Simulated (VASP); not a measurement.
# Where the states of Ni₃Si lie

Ni₃Si in the cubic space group Pm3̄m, a = 3.465 Å. Computed with r²SCAN in VASP (a plane-wave cutoff of 450 eV and 13 × 13 × 13 k-points). The cell was relaxed with r²SCAN. Zero is the Fermi level.

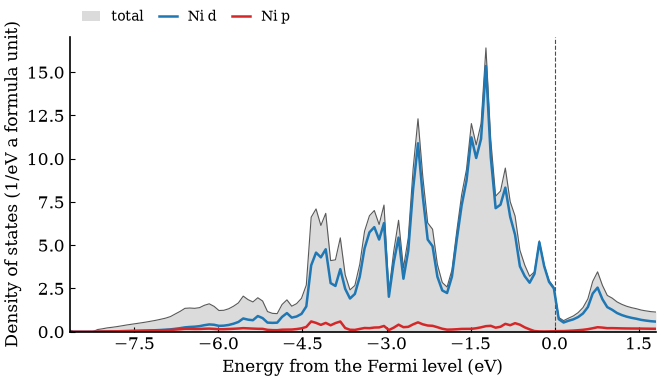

The density of states at the Fermi level is 2.7 per eV and formula unit; within 0.3 eV of it the states are almost all Ni d. By $\gamma = \pi^2 k_B^2 N(E_F)/3$ this means an electronic heat capacity of 6.4 mJ/(mol K²) times the temperature, before electron–phonon coupling raises it. From about −8.2 eV up to zero the filled states follow one another without a break and hold 32 electrons a formula unit; taken together they are mostly Ni d (about 80 %). The run's other 2 electrons a formula unit lie deeper. The curves by orbital and the shares of the total count only what lies inside spheres round the atoms; the rest lies between them.

Run time: 2.1 min on 2 MPI ranks of Intel Xeon 6975P-C (Granite Rapids), shared host (VASP, SCF and DOS, r2SCAN, spin-polarised, SiNi3, 4 atoms, k-mesh 13×13×13, cutoff 450 eV).
